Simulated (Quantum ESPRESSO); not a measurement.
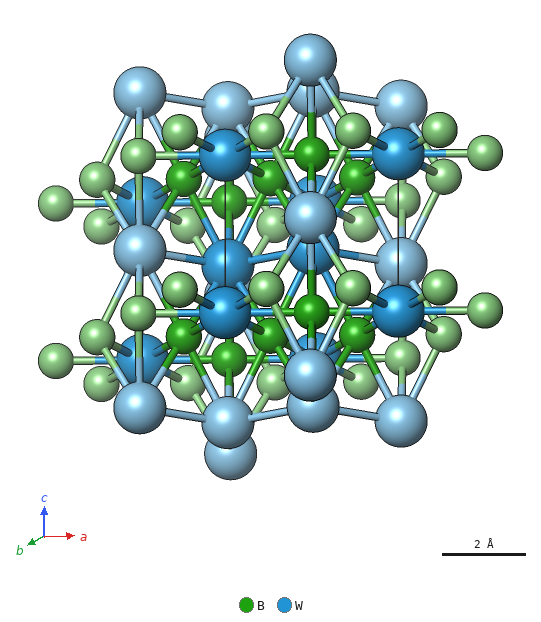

Fig. 1: The input geometry (ball-and-stick view of the cell of the calculation, seen at an oblique angle; neighbours outside the cell are drawn fainter). An atom can appear more than once, as a periodic image.

Run report: WB, band-structure run (part 1 of 3)

System: WB (P6/mmm, 6 atoms in the cell).
Method: Kohn-Sham DFT of a periodic cell, vdW-DF2, SPMS 1.0 PBE, no spin polarisation (Quantum ESPRESSO 7.5).

The structure was made by swapping elements on the sites of another compound; it need not be a known phase.

## Input file
```
&CONTROL
  calculation = 'scf'
  prefix = 'pwscf'
  outdir = './tmp'
  pseudo_dir = './pseudo'
  tprnfor = .true.
  tstress = .true.
  disk_io = 'low'
/
&SYSTEM
  ibrav = 0
  celldm(1) = 8
  nat = 6
  ntyp = 2
  ecutwfc = 68
  nbnd = 35
  input_dft = 'vdw-df2'
  occupations = 'smearing'
  smearing = 'mp'
  degauss = 0.01469973
/
&ELECTRONS
  conv_thr = 1.2d-09
  electron_maxstep = 120
  mixing_beta = 0.5
  diagonalization = 'paro'
  mixing_mode = 'TF'
/
ATOMIC_SPECIES
B     10.8100 05_B_3_1.5_1.7_pbe_n_v1.0.upf
W    183.8400 74_W_14_2.3_2.5_pbe_n_v1.0.upf
CELL_PARAMETERS alat
  0.9893660133372   0.0000000000000   0.0000000000000
 -0.4946830066686   0.8568161017862   0.0000000000000
  0.0000000000000   0.0000000000000   0.9457816487334
ATOMIC_POSITIONS crystal
B      0.5000000000    0.0000000000    0.0000000000
B      0.5000000000    0.5000000000    0.0000000000
B      0.0000000000    0.5000000000    0.0000000000
W      0.3333333300    0.6666666700    0.5000000000
W      0.6666666700    0.3333333300    0.5000000000
W      0.0000000000    0.0000000000    0.0000000000
K_POINTS automatic
7 7 7 0 0 0
```

## File pp_density.in
```
&INPUTPP
  prefix = 'pwscf'
  outdir = './tmp'
  filplot = 'density.dat'
  plot_num = 0
/
&PLOT
  nfile = 1
  filepp(1) = 'density.dat'
  iflag = 3
  output_format = 6
  fileout = 'density.cube'
/
```

## File pp_potential.in
```
&INPUTPP
  prefix = 'pwscf'
  outdir = './tmp'
  filplot = 'potential.dat'
  plot_num = 11
/
&PLOT
  nfile = 1
  filepp(1) = 'potential.dat'
  iflag = 3
  output_format = 6
  fileout = 'potential.cube'
/
```

## File pp_elf.in
```
&INPUTPP
  prefix = 'pwscf'
  outdir = './tmp'
  filplot = 'elf.dat'
  plot_num = 8
/
&PLOT
  nfile = 1
  filepp(1) = 'elf.dat'
  iflag = 3
  output_format = 6
  fileout = 'elf.cube'
/
```

## File bands.in
```
&CONTROL
  calculation = 'bands'
  prefix = 'pwscf'
  outdir = './tmp'
  pseudo_dir = './pseudo'
  disk_io = 'low'
  verbosity = 'high'
/
&SYSTEM
  ibrav = 0
  celldm(1) = 8
  nat = 6
  ntyp = 2
  ecutwfc = 68
  nbnd = 35
  input_dft = 'vdw-df2'
  occupations = 'smearing'
  smearing = 'mp'
  degauss = 0.01469973
/
&ELECTRONS
  conv_thr = 1d-08
  electron_maxstep = 120
  mixing_beta = 0.5
  diagonalization = 'paro'
  mixing_mode = 'TF'
  diago_full_acc = .true.
  startingwfc = 'random'
/
ATOMIC_SPECIES
B     10.8100 05_B_3_1.5_1.7_pbe_n_v1.0.upf
W    183.8400 74_W_14_2.3_2.5_pbe_n_v1.0.upf
CELL_PARAMETERS alat
  0.9893660133372   0.0000000000000   0.0000000000000
 -0.4946830066686   0.8568161017862   0.0000000000000
  0.0000000000000   0.0000000000000   0.9457816487334
ATOMIC_POSITIONS crystal
B      0.5000000000    0.0000000000    0.0000000000
B      0.5000000000    0.5000000000    0.0000000000
B      0.0000000000    0.5000000000    0.0000000000
W      0.3333333300    0.6666666700    0.5000000000
W      0.6666666700    0.3333333300    0.5000000000
W      0.0000000000    0.0000000000    0.0000000000
K_POINTS crystal
60
 0.0000000000  0.0000000000  0.0000000000 1
 0.0833333333  0.0000000000  0.0000000000 1
 0.1666666667  0.0000000000  0.0000000000 1
 0.2500000000  0.0000000000  0.0000000000 1
 0.3333333333  0.0000000000  0.0000000000 1
 0.4166666667  0.0000000000  0.0000000000 1
 0.5000000000  0.0000000000  0.0000000000 1
 0.4444444444  0.1111111111  0.0000000000 1
 0.3888888889  0.2222222222  0.0000000000 1
 0.3333333333  0.3333333333  0.0000000000 1
 0.2916666667  0.2916666667  0.0000000000 1
 0.2500000000  0.2500000000  0.0000000000 1
 0.2083333333  0.2083333333  0.0000000000 1
 0.1666666667  0.1666666667  0.0000000000 1
 0.1250000000  0.1250000000  0.0000000000 1
 0.0833333333  0.0833333333  0.0000000000 1
 0.0416666667  0.0416666667  0.0000000000 1
 0.0000000000  0.0000000000  0.0000000000 1
 0.0000000000  0.0000000000  0.0833333333 1
 0.0000000000  0.0000000000  0.1666666667 1
 0.0000000000  0.0000000000  0.2500000000 1
 0.0000000000  0.0000000000  0.3333333333 1
 0.0000000000  0.0000000000  0.4166666667 1
 0.0000000000  0.0000000000  0.5000000000 1
 0.0714285714  0.0000000000  0.5000000000 1
 0.1428571429  0.0000000000  0.5000000000 1
 0.2142857143  0.0000000000  0.5000000000 1
 0.2857142857  0.0000000000  0.5000000000 1
 0.3571428571  0.0000000000  0.5000000000 1
 0.4285714286  0.0000000000  0.5000000000 1
 0.5000000000  0.0000000000  0.5000000000 1
 0.4583333333  0.0833333333  0.5000000000 1
 0.4166666667  0.1666666667  0.5000000000 1
 0.3750000000  0.2500000000  0.5000000000 1
 0.3333333333  0.3333333333  0.5000000000 1
 0.2962962963  0.2962962963  0.5000000000 1
 0.2592592593  0.2592592593  0.5000000000 1
 0.2222222222  0.2222222222  0.5000000000 1
 0.1851851852  0.1851851852  0.5000000000 1
 0.1481481481  0.1481481481  0.5000000000 1
 0.1111111111  0.1111111111  0.5000000000 1
 0.0740740741  0.0740740741  0.5000000000 1
 0.0370370370  0.0370370370  0.5000000000 1
 0.0000000000  0.0000000000  0.5000000000 1
 0.5000000000  0.0000000000  0.5000000000 1
 0.5000000000  0.0000000000  0.4285714286 1
 0.5000000000  0.0000000000  0.3571428571 1
 0.5000000000  0.0000000000  0.2857142857 1
 0.5000000000  0.0000000000  0.2142857143 1
 0.5000000000  0.0000000000  0.1428571429 1
 0.5000000000  0.0000000000  0.0714285714 1
 0.5000000000  0.0000000000  0.0000000000 1
 0.3333333333  0.3333333333  0.0000000000 1
 0.3333333333  0.3333333333  0.0714285714 1
 0.3333333333  0.3333333333  0.1428571429 1
 0.3333333333  0.3333333333  0.2142857143 1
 0.3333333333  0.3333333333  0.2857142857 1
 0.3333333333  0.3333333333  0.3571428571 1
 0.3333333333  0.3333333333  0.4285714286 1
 0.3333333333  0.3333333333  0.5000000000 1
```

Run on 1 thread of AMD EPYC (Zen 2), 12 GiB of memory available, shared host.

Command:
```bash
OMP_NUM_THREADS=1 pw.x -in pw.in > pw.out
OMP_NUM_THREADS=1 pp.x -in pp_density.in > pp_density.out
OMP_NUM_THREADS=1 pp.x -in pp_potential.in > pp_potential.out
OMP_NUM_THREADS=1 pp.x -in pp_elf.in > pp_elf.out
OMP_NUM_THREADS=1 pw.x -in bands.in > bands.out
```

## The program's output
```
This program is part of the open-source Quantum ESPRESSO suite
     for quantum simulation of materials; please cite
         "P. Giannozzi et al., J. Phys.:Condens. Matter 21 395502 (2009);
         "P. Giannozzi et al., J. Phys.:Condens. Matter 29 465901 (2017);
         "P. Giannozzi et al., J. Chem. Phys. 152 154105 (2020);
          URL
     in publications or presentations arising from this work. More details at

     IMPORTANT: XC functional enforced from input :
     Exchange-correlation= VDW-DF2
                           (   1   4  13   0   2   0   0)
     Any further DFT definition will be discarded
     Please, verify this is what you really want

     Message from routine setup:
     using ibrav=0 with symmetry is DISCOURAGED, use correct ibrav instead

     G-vector sticks info
     --------------------
     sticks:   dense  smooth     PW     G-vecs:    dense   smooth      PW
     Sum        1159    1159    337                31101    31101    4785

     Using Slab Decomposition

     bravais-lattice index     =            0
     lattice parameter (alat)  =       8.0000  a.u.
     unit-cell volume          =     410.4927 (a.u.)^3
     number of atoms/cell      =            6
     number of atomic types    =            2
     number of electrons       =        51.00
     number of Kohn-Sham states=           35
     kinetic-energy cutoff     =      68.0000  Ry
     charge density cutoff     =     272.0000  Ry
     scf convergence threshold =      1.2E-09
     mixing beta               =       0.5000
     number of iterations used =            8  TF        mixing
     Exchange-correlation= VDW-DF2
                           (   1   4  13   0   2   0   0)

     celldm(1)=   8.000000  celldm(2)=   0.000000  celldm(3)=   0.000000
     celldm(4)=   0.000000  celldm(5)=   0.000000  celldm(6)=   0.000000

     crystal axes: (cart. coord. in units of alat)
               a(1) = (   0.989366   0.000000   0.000000 )
               a(2) = (  -0.494683   0.856816   0.000000 )
               a(3) = (   0.000000   0.000000   0.945782 )

     reciprocal axes: (cart. coord. in units 2 pi/alat)
               b(1) = (  1.010748  0.583556 -0.000000 )
               b(2) = (  0.000000  1.167112  0.000000 )
               b(3) = (  0.000000 -0.000000  1.057326 )

     PseudoPot. # 1 for B  read from file:
     05_B_3_1.5_1.7_pbe_n_v1.0.upf
     Pseudo is Norm-conserving + core correction, Zval =  3.0
     Generated using ONCVPSP code by D. R. Hamann
     Using radial grid of 1526 points,  4 beta functions with:
                l(1) =   0
                l(2) =   0
                l(3) =   1
                l(4) =   1

     PseudoPot. # 2 for W  read from file:
     74_W_14_2.3_2.5_pbe_n_v1.0.upf
     Pseudo is Norm-conserving + core correction, Zval = 14.0
     Generated using ONCVPSP code by D. R. Hamann
     Using radial grid of 1408 points,  8 beta functions with:
                l(1) =   0
                l(2) =   0
                l(3) =   1
                l(4) =   1
                l(5) =   2
                l(6) =   2
                l(7) =   3
                l(8) =   3

     atomic species   valence    mass     pseudopotential
     B                 3.00    10.81000     B ( 1.00)
     W                14.00   183.84000     W ( 1.00)

     24 Sym. Ops., with inversion, found

   Cartesian axes

     site n.     atom                  positions (alat units)
         1        B      tau(   1) = (   0.4946830   0.0000000   0.0000000  )
         2        B      tau(   2) = (   0.2473415   0.4284081   0.0000000  )
         3        B      tau(   3) = (  -0.2473415   0.4284081   0.0000000  )
         4        W      tau(   4) = (  -0.0000000   0.5712107   0.4728908  )
         5        W      tau(   5) = (   0.4946830   0.2856054   0.4728908  )
         6        W      tau(   6) = (   0.0000000   0.0000000   0.0000000  )

     number of k points=    32  Methfessel-Paxton smearing, width (Ry)=  0.0147
                       cart. coord. in units 2pi/alat
        k(    1) = (   0.0000000   0.0000000   0.0000000), wk =   0.0058309
        k(    2) = (   0.0000000   0.0000000   0.1510466), wk =   0.0116618
        k(    3) = (   0.0000000   0.0000000   0.3020933), wk =   0.0116618
        k(    4) = (   0.0000000   0.0000000   0.4531399), wk =   0.0116618
        k(    5) = (   0.0000000   0.1667302   0.0000000), wk =   0.0349854
        k(    6) = (   0.0000000   0.1667302   0.1510466), wk =   0.0699708
        k(    7) = (   0.0000000   0.1667302   0.3020933), wk =   0.0699708
        k(    8) = (   0.0000000   0.1667302   0.4531399), wk =   0.0699708
        k(    9) = (   0.0000000   0.3334605   0.0000000), wk =   0.0349854
        k(   10) = (   0.0000000   0.3334605   0.1510466), wk =   0.0699708
        k(   11) = (   0.0000000   0.3334605   0.3020933), wk =   0.0699708
        k(   12) = (   0.0000000   0.3334605   0.4531399), wk =   0.0699708
        k(   13) = (   0.0000000   0.5001907   0.0000000), wk =   0.0349854
        k(   14) = (   0.0000000   0.5001907   0.1510466), wk =   0.0699708
        k(   15) = (   0.0000000   0.5001907   0.3020933), wk =   0.0699708
        k(   16) = (   0.0000000   0.5001907   0.4531399), wk =   0.0699708
        k(   17) = (   0.1443926   0.2500953   0.0000000), wk =   0.0349854
        k(   18) = (   0.1443926   0.2500953   0.1510466), wk =   0.0699708
        k(   19) = (   0.1443926   0.2500953   0.3020933), wk =   0.0699708
        k(   20) = (   0.1443926   0.2500953   0.4531399), wk =   0.0699708
        k(   21) = (   0.1443926   0.4168256   0.0000000), wk =   0.0699708
        k(   22) = (   0.1443926   0.4168256   0.1510466), wk =   0.1399417
        k(   23) = (   0.1443926   0.4168256   0.3020933), wk =   0.1399417
        k(   24) = (   0.1443926   0.4168256   0.4531399), wk =   0.1399417
        k(   25) = (   0.1443926   0.5835558   0.0000000), wk =   0.0349854
        k(   26) = (   0.1443926   0.5835558   0.1510466), wk =   0.0699708
        k(   27) = (   0.1443926   0.5835558   0.3020933), wk =   0.0699708
        k(   28) = (   0.1443926   0.5835558   0.4531399), wk =   0.0699708
        k(   29) = (   0.2887852   0.5001907   0.0000000), wk =   0.0349854
        k(   30) = (   0.2887852   0.5001907   0.1510466), wk =   0.0699708
        k(   31) = (   0.2887852   0.5001907   0.3020933), wk =   0.0699708
        k(   32) = (   0.2887852   0.5001907   0.4531399), wk =   0.0699708

     Dense  grid:    31101 G-vectors     FFT dimensions: (  45,  45,  40)

     Initial potential from superposition of free atoms

     starting charge      50.9977, renormalised to      51.0000

     %%%%%%%%%%%%%%%%%%%%%%%%%%%%%%%%%%%%%%%%%%%%%%%%%%%%%%%%%%%%%%%%%%%%%%%%
     %                                                                      %
     % You are using vdW-DF, which was implemented by the Thonhauser group. %
     % Please cite the following two papers that made this development      %
     % possible and the two reviews that describe the various versions:     %
     %                                                                      %
     %   T. Thonhauser et al., PRL 115, 136402 (2015).                      %
     %   T. Thonhauser et al., PRB 76, 125112 (2007).                       %
     %   K. Berland et al., Rep. Prog. Phys. 78, 066501 (2015).             %
     %   D.C. Langreth et al., J. Phys.: Condens. Matter 21, 084203 (2009). %
     %                                                                      %
     % If you are calculating stress with vdW-DF, please also cite:         %
     %                                                                      %
     %   R. Sabatini et al., J. Phys.: Condens. Matter 24, 424209 (2012).   %
     %                                                                      %
     %%%%%%%%%%%%%%%%%%%%%%%%%%%%%%%%%%%%%%%%%%%%%%%%%%%%%%%%%%%%%%%%%%%%%%%%

     %%%%%%%%%%%%%%%%%%%%%%%%%%%%%%%%%%%%%%%%%%%%%%%%%%%%%%%%%%%%%%%%%%%%%%%%
     %                                                                      %
     %  vdW-DF NEWS:                                                        %
     %                                                                      %
     %  * vdW-DF3 is now available. DOI: 10.1021/acs.jctc.0c00471           %
     %    use with input_dft = 'vdW-DF3-opt1' or 'vdW-DF3-opt2'             %
     %                                                                      %
     %  * Unscreened and range-separated hybrid vdW-DF-cx functionals       %
     %    DOI: 10.1063/1.4986522 and 10.1088/1361-648X/ac2ad2               %
     %    use with input_dft = 'vdW-DF-cx0'    and 'vdW-DF-ahcx'            %
     %  * Unscreened and range-separated hybrid vdW-DF2-b86r functionals    %
     %    DOI: 10.1063/1.4986522 and DOI: 10.1103/PhysRevX.12.041003        %
     %    use with input_dft = 'vdW-DF2-br0' and 'vdW-DF2-ahbr'             %
     %                                                                      %
     %%%%%%%%%%%%%%%%%%%%%%%%%%%%%%%%%%%%%%%%%%%%%%%%%%%%%%%%%%%%%%%%%%%%%%%%

     Starting wfcs are   42 randomized atomic wfcs

     Self-consistent Calculation

     iteration #  1     ecut=    68.00 Ry     beta= 0.50
     ParO style diagonalization
     ethr =  1.00E-02,  avg # of iterations =  5.9

     total energy              =    -474.62269405 Ry
     estimated scf accuracy    <       0.58931649 Ry

     iteration #  2     ecut=    68.00 Ry     beta= 0.50
     ParO style diagonalization
     ethr =  1.16E-03,  avg # of iterations =  4.7

     total energy              =    -474.61757583 Ry
     estimated scf accuracy    <       0.11494627 Ry

     iteration #  3     ecut=    68.00 Ry     beta= 0.50
     ParO style diagonalization
     ethr =  2.25E-04,  avg # of iterations =  6.3

     total energy              =    -474.63166287 Ry
     estimated scf accuracy    <       0.00649968 Ry

     iteration #  4     ecut=    68.00 Ry     beta= 0.50
     ParO style diagonalization
     ethr =  1.27E-05,  avg # of iterations =  5.3

     total energy              =    -474.63224127 Ry
     estimated scf accuracy    <       0.00067187 Ry

     iteration #  5     ecut=    68.00 Ry     beta= 0.50
     ParO style diagonalization
     ethr =  1.32E-06,  avg # of iterations =  4.6

     total energy              =    -474.63229152 Ry
     estimated scf accuracy    <       0.00013233 Ry

     iteration #  6     ecut=    68.00 Ry     beta= 0.50
     ParO style diagonalization
     ethr =  2.59E-07,  avg # of iterations =  4.5

     total energy              =    -474.63230589 Ry
     estimated scf accuracy    <       0.00004229 Ry

     iteration #  7     ecut=    68.00 Ry     beta= 0.50
     ParO style diagonalization
     ethr =  8.29E-08,  avg # of iterations =  5.3

     total energy              =    -474.63231370 Ry
     estimated scf accuracy    <       0.00000192 Ry

     iteration #  8     ecut=    68.00 Ry     beta= 0.50
     ParO style diagonalization
     ethr =  3.77E-09,  avg # of iterations =  5.0

     total energy              =    -474.63231428 Ry
     estimated scf accuracy    <       0.00000021 Ry

     iteration #  9     ecut=    68.00 Ry     beta= 0.50
     ParO style diagonalization
     ethr =  4.02E-10,  avg # of iterations =  5.6

     total energy              =    -474.63231437 Ry
     estimated scf accuracy    <       0.00000002 Ry

     iteration # 10     ecut=    68.00 Ry     beta= 0.50
     ParO style diagonalization
     ethr =  3.71E-11,  avg # of iterations =  5.1

     total energy              =    -474.63231438 Ry
     estimated scf accuracy    <          1.8E-09 Ry

     iteration # 11     ecut=    68.00 Ry     beta= 0.50
     ParO style diagonalization
     ethr =  3.58E-12,  avg # of iterations =  5.4

     End of self-consistent calculation

          k = 0.0000 0.0000 0.0000 (  3913 PWs)   bands (ev):

   -52.6319 -52.4334 -52.2500 -17.5955 -17.5955 -17.2366 -17.0073 -17.0073
   -16.6658 -16.4958 -15.9225 -15.9225   7.2900  13.3051  15.0871  15.0871
    15.3397  16.6240  16.6240  17.7079  17.7335  17.7335  19.3851  19.3851
    21.3705  21.3705  21.9610  22.1799  22.1799  25.6176  25.6176  27.2802
    28.0931  28.2692  28.7516

          k = 0.0000 0.0000 0.1510 (  3896 PWs)   bands (ev):

   -52.6314 -52.4338 -52.2499 -17.5953 -17.5953 -17.2324 -17.0041 -17.0041
   -16.6710 -16.5092 -15.9256 -15.9256   7.5193  13.5743  14.5565  14.5565
    15.1611  17.3804  17.4127  17.4127  17.7157  17.7157  19.0606  19.0606
    21.4078  21.4078  22.0206  22.6585  22.6585  25.6620  25.6620  26.4989
    27.9206  28.1123  28.1123

          k = 0.0000 0.0000 0.3021 (  3884 PWs)   bands (ev):

   -52.6302 -52.4348 -52.2498 -17.5949 -17.5948 -17.2222 -16.9968 -16.9968
   -16.6826 -16.5399 -15.9328 -15.9328   8.1325  13.9102  13.9102  14.2874
    14.2946  17.2592  17.6938  17.6938  18.5104  18.5104  18.7222  18.7222
    21.5754  21.5754  22.0474  23.5710  23.5710  23.9801  25.7520  25.7520
    26.6005  26.6005  28.3433

          k = 0.0000 0.0000 0.4531 (  3878 PWs)   bands (ev):

   -52.6293 -52.4356 -52.2497 -17.5945 -17.5945 -17.2133 -16.9909 -16.9909
   -16.6918 -16.5653 -15.9386 -15.9386   8.8029  13.2606  13.5586  13.5586
    15.0424  17.5127  17.7230  17.7230  18.1197  18.1197  19.6776  19.6776
    21.9631  22.0251  22.0251  22.2052  24.2552  24.2552  25.0754  25.0754
    25.8021  25.8021  28.3856

          k = 0.0000 0.1667 0.0000 (  3900 PWs)   bands (ev):

   -52.6155 -52.4336 -52.2670 -17.6320 -17.5470 -17.2078 -16.9937 -16.9916
   -16.6890 -16.5029 -15.9912 -15.8923   7.5462  12.3891  15.2359  15.6511
    16.2763  16.3296  16.3709  16.9074  17.5001  17.6904  19.9775  20.0097
    20.1342  20.4530  21.5540  23.0171  24.0281  25.4868  25.7061  27.1851
    27.6056  28.1047  29.2949

          k = 0.0000 0.1667 0.1510 (  3902 PWs)   bands (ev):

   -52.6150 -52.4341 -52.2669 -17.6303 -17.5454 -17.2123 -16.9930 -16.9837
   -16.6941 -16.5170 -15.9904 -15.8946   7.7685  12.5366  14.6488  15.4124
    15.6204  16.6232  16.9940  17.3128  17.7355  17.7401  19.2037  19.4382
    20.9632  20.9948  21.5916  23.3091  24.0021  25.5259  25.5768  25.9684
    27.0524  28.4106  29.1425
```

The vdW-DF2 band structure behind this (6 atoms in its input) needed 12 min on one thread of AMD EPYC 7R32 (Zen 2). The machine was shared with other jobs.
